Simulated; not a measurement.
# Bands by layer and vacuum level of the (111) face of rock-salt SnS (slab Sn5S6)

Aim: the bands that angle-resolved photoemission would see on the (111) face of rock-salt SnS (slab Sn5S6), and the vacuum level.

Calculated with an electronic-structure code; DFT, PBEsol, plane-wave PAW, default files, scalar-relativistic, in the first sound run; inputs show where later runs differ.

## (1) The starting structure

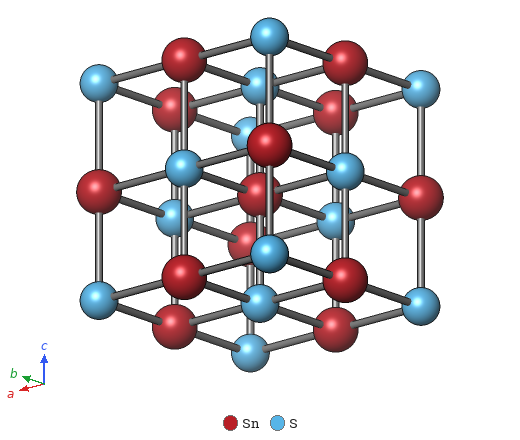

Start, viewed from a free direction; tin red, sulfur blue. This picture shows the conventional cell, with its axes. Some periodic images of atoms are drawn too.

## (2) The crystal that the slab is cut from

The crystal itself, as given and without relaxation, is the reference for what the surface changes.

input.yaml

```yaml
crystal:
  lattice:
    - [0.0, 2.9, 2.9]
    - [2.9, 0.0, 2.9]
    - [2.9, 2.9, 0.0]
  atoms:
    - { symbol: Sn, position: [0.5, 0.5, 0.5] }
    - { symbol: S, position: [0.0, 0.0, 0.0] }
kpoints:
  mp_grid: { grid: [8, 8, 8] }
scf:
  occupations: { method: fermi_dirac, width: 0.02 }
  n_extra_bands: 4
hamiltonian:
  xc: pbesol
  pseudopotentials: { kind: paw }
output:
  forces: true
  stress: true
```

Command:

```sh
$ dft run input.yaml --threads 2 --pin off --max-ram 6144MiB --backend cpu --events-out ev --progress --plain --runs-dir out
```

Numbers of over 12 decimals in the logs are rounded to 6 here.

Output:

```text
scf.n_extra_bands = 4 over 10 filled bands (N_el = 20.0): the run solves 14 bands
Engine: dft, aarch64-unknown-linux-gnu
Pseudopotentials: kind: paw
Pseudopotential: Sn, paw, valence charge 14, recommended cutoff 420 eV (normal), Sn.paw
Pseudopotential: S, paw, valence charge 6, recommended cutoff 420 eV (normal), S.paw
Functional definition: PBEsol
  exchange = pbesol_x
  correlation = pbesol_c
Crystal: 2 atoms, lattice volume = 48.778 Å³
Basis set: ecut = 420 eV, 941 PW (Γ), exchange–correlation on 60×60×60 points (8 copies of the dense FFT grid, shifted against one another)
Bands: 14, of which v1, the nominal top of the filled ones, is band 10 counted from 1 (9 counted from 0)
Symmetry: 48 space group operations
Space group: Fm-3m (ITA 225), of the structure as read, at distance tolerance 3.7e-5 Å
k-points: 29 of 512
Non-local potential: Sn, projectors of the file, l = 0: 2, l = 1: 2, l = 2: 2, l = 3: 2
Non-local potential: S, projectors of the file, l = 0: 2, l = 1: 2, l = 2: 2
PAW form: soft (Blöchl's): semilocal exchange-correlation on the pseudo side does not see the compensation charge
PAW frozen core: Sn, regenerated for the run's functional, and the local potential with it (the file was generated under x = pbe(κ = 0.804, μ = 0.219515), c = pbe(β = 0.066725))
PAW frozen core: S, regenerated for the run's functional, and the local potential with it (the file was generated under x = pbe(κ = 0.804, μ = 0.219515), c = pbe(β = 0.066725))
PAW one-centre angular grid: Sn, 590 points (default); XC on 64 Gauss nodes
PAW one-centre angular grid: S, 110 points (default); XC on 64 Gauss nodes
Initial density: superposition of atomic densities (neutral atoms: chi_scale 0, normalization atom), corrected by the library's trained network
Initial wavefunctions: pseudopotential atomic-orbital guess
Functional: x = pbesol(κ = 0.804, μ = 0.123457), c = pbesol(β = 0.046)
SCF iter   1: F=—  HF=-6835.565773 eV  |F-HF|=—  |Δ(HF+E_count)|=         —  Δρ=4.81e-3  dr2=1.99e-2  ethr=1.77e-3  ⟨swp⟩=6.1  Hψ=2427  notcnv=0
preconditioner: auto → none  [insulator: Δε(μ)=0.680 eV  Ē_g=17.456 eV  σ=0.020 eV  W_gap=1.00  n_scr=14 (ndim 8)  ℏωp=23.8 eV  f_vac=0.000  D(μ)=0.00/eV (n_scr^D=0)  ε∞_Penn≈2.9]
SCF iter   2: F=—  HF=-6835.559101 eV  |F-HF|=—  |Δ(HF+E_count)|=   6.67e-3  Δρ=1.91e-3  dr2=3.44e-3  ethr=9.95e-5  ⟨swp⟩=2.2  Hψ=827  notcnv=0
SCF iter   3: F=—  HF=-6835.558177 eV  |F-HF|=—  |Δ(HF+E_count)|=   9.25e-4  Δρ=3.03e-4  dr2=5.89e-5  ethr=1.72e-5  ⟨swp⟩=2.1  Hψ=619  notcnv=0
SCF iter   4: F=—  HF=-6835.558170 eV  |F-HF|=—  |Δ(HF+E_count)|=   7.35e-6  Δρ=5.82e-5  dr2=1.90e-6  ethr=2.94e-7  ⟨swp⟩=2.7  Hψ=681  notcnv=0
SCF iter   5: F=—  HF=-6835.558169 eV  |F-HF|=—  |Δ(HF+E_count)|=   9.81e-7  Δρ=2.63e-5  dr2=3.56e-7  ethr=9.48e-9  ⟨swp⟩=2.0  Hψ=696  notcnv=0
SCF iter   6: F=-6835.558168 eV  HF=-6835.558168 eV  |F-HF|=1.73e-8  |Δ(HF+E_count)|=   1.99e-7  Δρ=5.61e-6  dr2=1.54e-8  ethr=5.00e-10  ⟨swp⟩=4.9  Hψ=1364  notcnv=0
SCF 1 converged in 6 iterations: F = -6835.558168 eV  dr2 = 1.54e-8
  greatest PAW one-centre occupation: 0.993 electrons in one spin orbital (limit 2), on the Sn atom at site 0 (counted from 0), in its partial waves of l = 2
SCF converged after 6 iterations
Free energy (F): -6835.558168 eV
Harris-Foulkes:  -6835.558168 eV  (|F-HF|=1.73e-8)
Internal energy: -6835.558168 eV  (E = F + TS)
E sigma→0 (E₀):  -6835.558168 eV
Fermi energy:    8.769959 eV
--- Per-component energies (eV) ---
  E_band       = -102.601442
  E_kinetic    = 290.816587
  E_local      = -1057.694727  (includes V_loc(G=0)·N_el)
  E_nonlocal   = -2.374786
  E_hartree    = 602.115342
  E_xc         = -475.949756
  E_vxc        = -184.586371  (∫ρ·V_xc dr)
  E_paw        = -4645.149773  (= ΣΔE_a)
  E_vpaw       = -352.987103  (= ΣTr[D̂ρ^β])
  E_aug_tail   = 0.000001  (compensation charges beyond the density's cutoff)
  E_ewald      = -1547.667846
  E_core_change = 0.346789  (= ΣΔE_core)
  E_smearing   = -0.000000  (= −TS)
  E_closure    = -0.000000  (closes the sum)
  Σ components = -6835.558168   (vs F -6835.558168, Δ=0.00e0)
--- Forces (eV/Å), atoms counted from 1 ---
  atom   1  Sn     0.00000000    -0.00000000     0.00000000
  atom   2  S     -0.00000000     0.00000000     0.00000000
  max |Σ_I F_I| component: 2.81e-29 eV/Å
--- Stress (GPa, compression-positive) ---
       -1.812765       0.000000       0.000000
        0.000000      -1.812765      -0.000000
        0.000000       0.000000      -1.812765
  P = ⅓ Tr σ = -1.8128 GPa (-18.128 kbar)
```

It took 4 s on 2 threads of Arm Neoverse V1, shared host; peak memory 0.32 GiB; 2.1 s of CPU time.

Numbers from this step:

| Quantity | Value |
| --- | --- |
| free energy | -6835.5582 eV |
| Fermi energy | 8.770 eV |
| gap by band count | 0.6646 eV |
| symmetry operations | 48 |
| pressure | -1.813 GPa |

At -1.8 GPa the cell is away from the equilibrium volume of this level: left free, it would shrink.

## (3) Relaxation

System of this step: Sn5S6. The cell holds 11 atoms: 6 S and 5 Sn. Its edges and angles: a = 4.101 Å, b = 4.101 Å, c = 29.743 Å, α = 90.0°, β = 90.0°, γ = 60.0°. It derives from SnS. How the cell was made: not stoichiometric; both faces alike. Regions: L1, 1 atom (1 S); L2, 1 atom (1 Sn); L3, 1 atom (1 S); mid, 1 atom (1 Sn); rest, 7 atoms (3 Sn and 4 S). Vacuum lies along c.

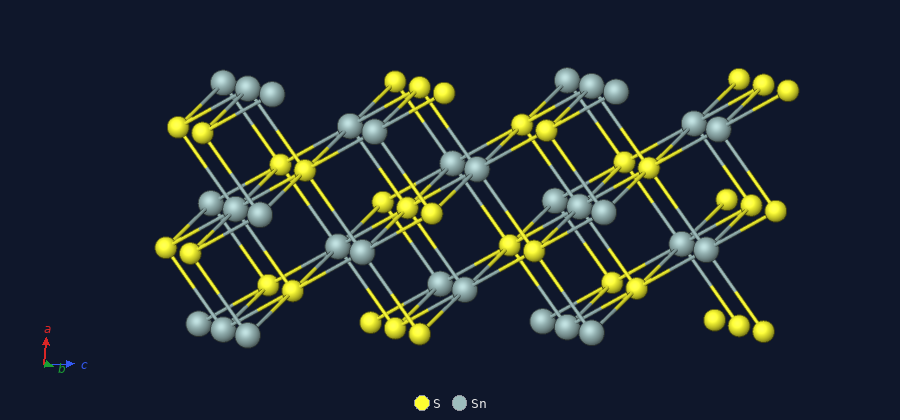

The cell of this step (sulfur yellow, tin teal). Bonds to atoms that aren't drawn are left out. 2×2×1 cells are drawn. Some periodic images of atoms are drawn too.

Levels and vacuum steps follow bond lengths, so the atoms are relaxed first. 5 atoms are held to stand for the bulk.

input.yaml

```yaml
crystal:
  lattice:
    - [4.1012193309, 0.0, 0.0]
    - [2.0506096654, 3.551760127, 0.0]
    - [0.0, 0.0, 29.7431578065]
  atoms:
    - { symbol: S, position: [0.0, 0.0, 0.781462344] }
    - { symbol: Sn, position: [0.666666667, 0.666666667, 0.725169875] }
    - { symbol: S, position: [0.333333333, 0.333333333, 0.668877406] }
    - { symbol: Sn, position: [0.0, 0.0, 0.612584937] }
    - { symbol: S, position: [0.666666667, 0.666666667, 0.556292469] }
    - { symbol: Sn, position: [0.333333333, 0.333333333, 0.5] }
    - { symbol: S, position: [0.0, 0.0, 0.443707531] }
    - { symbol: Sn, position: [0.666666667, 0.666666667, 0.387415063] }
    - { symbol: S, position: [0.333333333, 0.333333333, 0.331122594] }
    - { symbol: Sn, position: [0.0, 0.0, 0.274830125] }
    - { symbol: S, position: [0.666666667, 0.666666667, 0.218537656] }
kpoints:
  mp_grid: { grid: [12, 12, 1] }
scf:
  occupations: { method: fermi_dirac, width: 0.05 }
  n_extra_bands: 10
hamiltonian:
  xc: pbesol
  pseudopotentials: { kind: paw }
output:
  forces: true
  write_potential: true
  volumetric_format: []
relax:
  f_tol: 0.03
  max_steps: 45
  constraints: [{ sites: [3, 4, 5, 6, 7] }]
```

Output:

```text
[...]
Crystal: 11 atoms, lattice volume = 433.255 Å³
Basis set: ecut = 420 eV, 8391 PW (Γ), exchange–correlation on 60×60×400 points (8 copies of the dense FFT grid, shifted against one another)
Bands: 63, of which v1, the nominal top of the filled ones, is band 53 counted from 1 (52 counted from 0)
Symmetry: 12 space group operations
[...]
k-points: 19 of 144
[...]
SCF iter   1: F=—  HF=-35061.319697 eV  |F-HF|=—  |Δ(HF+E_count)|=         —  Δρ=5.51e-3  dr2=1.90e0  ethr=1.77e-3  ⟨swp⟩=9.9  Hψ=5504  notcnv=0  defer=19
[...]
SCF iter   7: F=-35061.208704 eV  HF=-35061.208712 eV  |F-HF|=8.60e-6  |Δ(HF+E_count)|=   1.54e-5  Δρ=2.35e-5  dr2=1.02e-5  ethr=2.12e-8  ⟨swp⟩=13.0  Hψ=12789  notcnv=0
SCF 1 converged in 7 iterations: F = -35061.208704 eV  dr2 = 1.02e-5
[...]
relax step   1: F+E_penalty+E_count = -35061.20870378 eV  Δ(F+E_penalty+E_count) = +0.000e0 eV  max|allowed force component| = 2.259e0 eV/Å  Δτ_max = 0.0000 Å  (7 SCF iters, dr2 threshold 2.25e-5 eV, accepted)
[...]
iter 1 solved again at ethr=2.33e-3 eV; its pass at ethr=3.10e-3 eV (dr2=2.47e0 eV) is discarded
[...]
SCF iter   8: F=-35062.165402 eV  HF=-35062.165407 eV  |F-HF|=4.49e-6  |Δ(HF+E_count)|=   6.02e-6  Δρ=2.96e-5  dr2=6.93e-6  ethr=5.87e-8  ⟨swp⟩=12.4  Hψ=12302  notcnv=0
SCF 2 converged in 8 iterations: F = -35062.165402 eV  dr2 = 6.93e-6
[...]
relax step   2: F+E_penalty+E_count = -35062.16540238 eV  Δ(F+E_penalty+E_count) = -9.567e-1 eV  max|allowed force component| = 4.291e-1 eV/Å  Δτ_max = 0.1947 Å  (8 SCF iters, dr2 threshold 1.00e-4 eV, accepted)
[...]
SCF iter   7: F=-35062.320450 eV  HF=-35062.320451 eV  |F-HF|=1.43e-6  |Δ(HF+E_count)|=   8.60e-7  Δρ=1.17e-5  dr2=1.81e-6  ethr=1.09e-8  ⟨swp⟩=11.8  Hψ=10387  notcnv=0
SCF 3 converged in 7 iterations: F = -35062.320450 eV  dr2 = 1.81e-6
  Residual-converged pass: ⟨swp⟩=1.1  Hψ=1296  notcnv=0  max |occ|·‖R‖ = 7.1e-9 eV (tolerance 1.0e-8 eV)  dr2=1.81e-6  dr2_onsite=1.20e-7  max |Δocc| = 1.7e-10
relax step   3: F+E_penalty+E_count = -35062.32044973 eV  Δ(F+E_penalty+E_count) = -1.550e-1 eV  max|allowed force component| = 1.911e-1 eV/Å  Δτ_max = 0.1949 Å  (7 SCF iters, dr2 threshold 1.15e-5 eV, accepted)
[...]
relax step   4: F+E_penalty+E_count = -35062.36063845 eV  Δ(F+E_penalty+E_count) = -4.019e-2 eV  max|allowed force component| = 3.110e-2 eV/Å  Δτ_max = 0.1543 Å  (7 SCF iters, dr2 threshold 2.28e-6 eV, accepted)
SCF iter   1: F=—  HF=-35062.360962 eV  |F-HF|=—  |Δ(HF+E_count)|=         —  Δρ=1.99e-4  dr2=6.18e-4  ethr=1.45e-6  ⟨swp⟩=3.0  Hψ=2847  notcnv=0  defer=58
[...]
SCF iter   6: F=-35062.360841 eV  HF=-35062.360841 eV  |F-HF|=2.80e-8  |Δ(HF+E_count)|=   1.58e-7  Δρ=2.35e-6  dr2=4.38e-8  ethr=9.43e-11  ⟨swp⟩=10.1  Hψ=8870  notcnv=0
SCF 5 converged in 6 iterations: F = -35062.360841 eV  dr2 = 4.38e-8
relax step   5: F+E_penalty+E_count = -35062.36084123 eV  Δ(F+E_penalty+E_count) = -2.028e-4 eV  max|allowed force component| = 8.670e-3 eV/Å  Δτ_max = 0.0109 Å  (6 SCF iters, accepted)
NSCF: frozen V_eff on 19 k-points
the band table was solved once a step of the walk had ended and its energy, with any forces and stress, was formed, with the checks that follow a solve (5991 applications of the Hamiltonian). They found nothing against the state; the energy, forces and stress were not computed again (output.eigenvalues in the input reference)
WARN: The output density's exchange-correlation potential varies sharply where the density is thin. Do not read a vacuum level from v_tot or v_xc, or from such a field of the output density. On a cell that repeats whose density bears no net charge and no dipole along the vacuum's axis use v_es (v_loc + v_h of the components); under efield.dipole_correction with no amplitude use v_es + v_field, which holds any externa [...]
SCF converged after 6 iterations
Free energy (F): -35062.360841 eV
[...]
Internal energy: -35062.297464 eV  (E = F + TS)
E sigma→0 (E₀):  -35062.329152 eV
Entropy (-TS):   -0.063378 eV (-5.762 meV/atom)
Fermi energy:    2.679376 eV
[...]
--- Forces (eV/Å), atoms counted from 1 ---
  atom   1  S     -0.00000000    -0.00000000     0.00570216
  atom   2  Sn     0.00000000     0.00000000    -0.00866953
  atom   3  S     -0.00000000     0.00000000     0.00268359
  atom   4  Sn     0.00000000     0.00000000    -0.04768429
  atom   5  S     -0.00000000    -0.00000000    -0.28758706
  atom   6  Sn     0.00000000    -0.00000000     0.00000000
  atom   7  S      0.00000000     0.00000000     0.28758706
  atom   8  Sn    -0.00000000    -0.00000000     0.04768429
  atom   9  S      0.00000000     0.00000000    -0.00268359
  atom  10  Sn    -0.00000000    -0.00000000     0.00866953
  atom  11  S      0.00000000     0.00000000    -0.00570216
  max |Σ_I F_I| component: 3.70e-17 eV/Å
--- Band table (eV; the first three rows and the last of 19) ---
  k-point 0: bands = [... 49 lower, 1.3045, 1.7067, 2.1273, 2.3828, 2.5885, 2.8893, 4.2238, 4.3774, ... 6 higher]
  k-point 1: bands = [... 49 lower, 1.4377, 1.9257, 2.3207, 2.5655, 2.6495, 3.2524, 3.7482, 4.3405, ... 6 higher]
  k-point 2: bands = [... 49 lower, 1.6207, 1.8469, 2.1910, 2.5774, 2.7189, 3.7944, 4.2930, 4.6533, ... 6 higher]
  k-point 18: bands = [... 49 lower, 1.6586, 1.9465, 1.9465, 2.4685, 2.4685, 5.1422, 5.1422, 5.2095, ... 6 higher]
--- Relaxed structure (5 steps of the walk, 5 accepted, 0 SCFs on fresh bases) ---
  F+E_penalty+E_count = -35062.36084123 eV   max|allowed force component| = 8.670e-3 eV/Å
  atoms:
    - { symbol: S, position: [-2.006168132524894e-17, -1.5215866528497068e-17, 0.763407] }
    - { symbol: Sn, position: [0.666667, 0.666667, 0.722790] }
    - { symbol: S, position: [0.333333, 0.333333, 0.660073] }
    - { symbol: Sn, position: [-1.5215866528457677e-17, -1.5215866528457677e-17, 0.612585] }
    - { symbol: S, position: [0.666667, 0.666667, 0.556292] }
    - { symbol: Sn, position: [0.333333, 0.333333, 0.500000] }
    - { symbol: S, position: [-1.5215866528457677e-17, -1.5215866528457677e-17, 0.443708] }
    - { symbol: Sn, position: [0.666667, 0.666667, 0.387415] }
    - { symbol: S, position: [0.333333, 0.333333, 0.339927] }
[...]
- { symbol: S, position: [0.666667, 0.666667, 0.236593] }
```

Run time: 85 s. Hardware: 2 threads; peak memory 0.92 GiB; 2.8 min of CPU time.

Relaxation path:

```csv
step,energy less that of the first step (eV),largest force component (eV/Å)
1,0.0000,2.2591
2,-0.9567,0.4291
3,-1.1117,0.1911
4,-1.1519,0.0311
5,-1.1521,0.0087
```

Forces are held to the 12 operations that the run works with; a distortion that breaks them can't arise in this run.

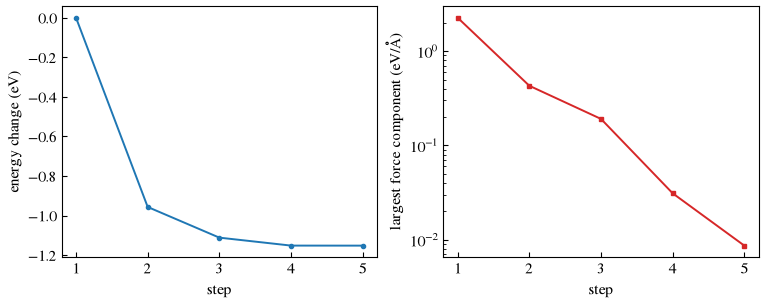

Energy and largest force along the relaxation.

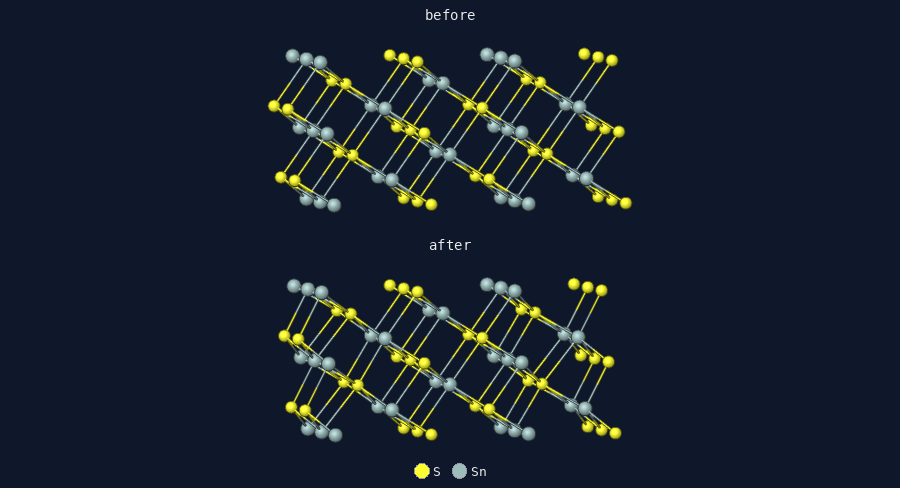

Before and after, at one scale. Bonds to atoms that aren't drawn are left out.

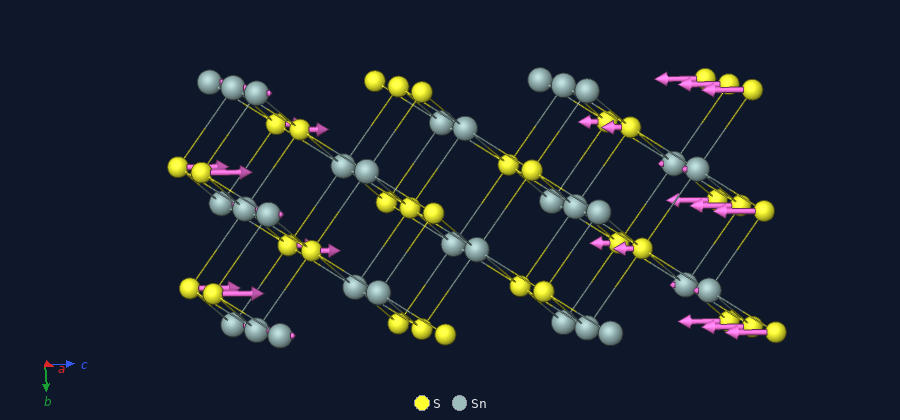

Displacements in the relaxation, exaggerated; the longest in the cell stands for 0.54 Å. Bonds to atoms that aren't drawn are left out. 2×2×1 cells are drawn. Some periodic images of atoms are drawn too.

The atoms that moved most (Å):

```csv
atom,dx,dy,dz,length
S11,0.000,0.000,0.537,0.537
S1,0.000,0.000,-0.537,0.537
S9,0.000,0.000,0.262,0.262
S3,0.000,0.000,-0.262,0.262
Sn10,0.000,0.000,0.071,0.071
Sn2,0.000,0.000,-0.071,0.071
```

Numbers from this step:

| Property | Result |
| --- | --- |
| free energy | -35062.3608 eV |
| energy at zero smearing | -35062.3292 eV |
| smearing term TS | 0.06338 eV |
| Fermi energy | 2.679 eV |
| symmetry operations | 12 |
| work function, upper face | 5.697 eV |
| work function, lower face | 5.697 eV |

Moves this large partly reflect the lattice, which isn't this functional's own: the parent crystal stands at -1.8 GPa.

[end of part 1 of 3]

[Logs are printed without paths, hosts, clocks, repeated set-up lines and the standing remarks that a program may print on its own settings, such as how far it seeks lower states.]

[Hosts, paths, dates, database ids (printed as entryN), source tags and the programs' standing remarks are cut or masked in the printed files.]

[Maps of the electrostatic potential energy from the program leave out the sawtooth potential of an applied field or a dipole correction, so their vacuum need not be flat; work functions include it.]
